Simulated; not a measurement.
# How volume shifts the phonons of YRh

YRh, cubic, space group Pm3̄m (No. 221); a = 3.383 Å. Phonons computed with PBEsol in the unnamed code at this volume V and at 0.97 and 1.03 V.

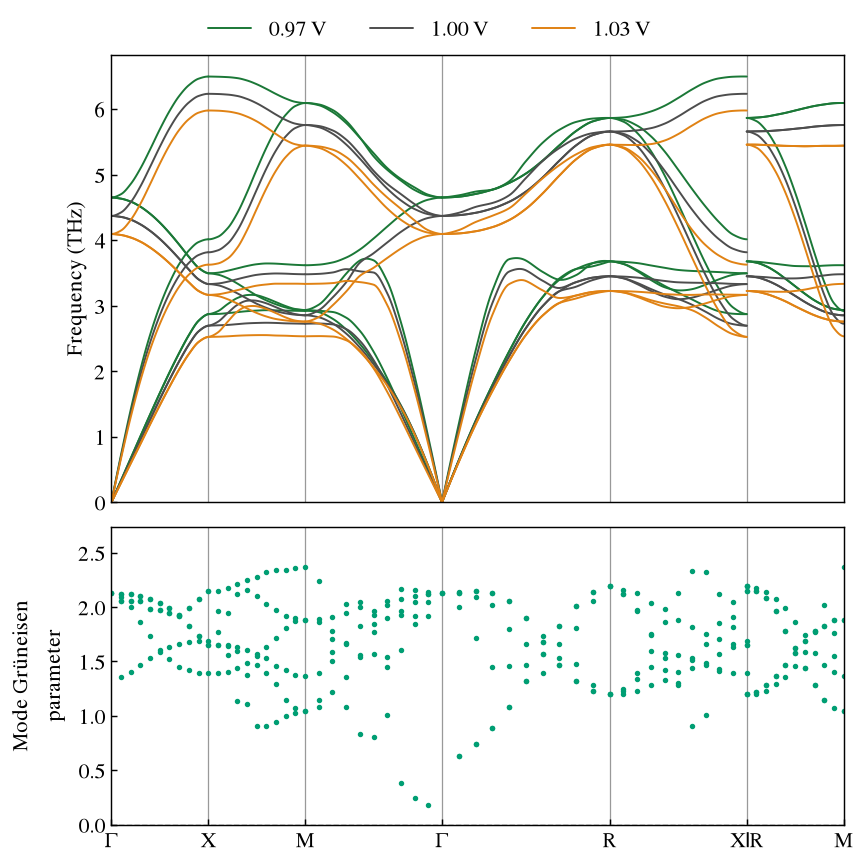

From 97 to 103 % of the volume the highest frequency goes from 6.50 THz to 5.98 THz. Every branch softens as the crystal expands. The lower panel gives the mode Grüneisen parameters, −d ln ω / d ln V, one dot for each branch and wavevector. Their median on this path is 1.73.

Wall times in the study that this comes from, which may hold more runs than are used here (unnamed code, PBEsol, YRh, 2 atoms, cutoff 420 eV), all on 4 threads of Arm Neoverse N1, shared host:

| run | k-mesh | q-mesh | runs | wall time |
| --- | --- | --- | --- | --- |
| SCF | 6×6×6 | – | 1 | 1.2 s |
| cell relaxation | 12×12×12 | – | 2 | 3.1 to 7.6 s each |
| DFPT phonons | 12×12×12 | – | 1 | 17 s |
| DFPT phonons | 12×12×12 | 4×4×4 | 3 | 7.7 to 8 min each |
| SCF | 12×12×12 | – | 2 | 1.6 s each |
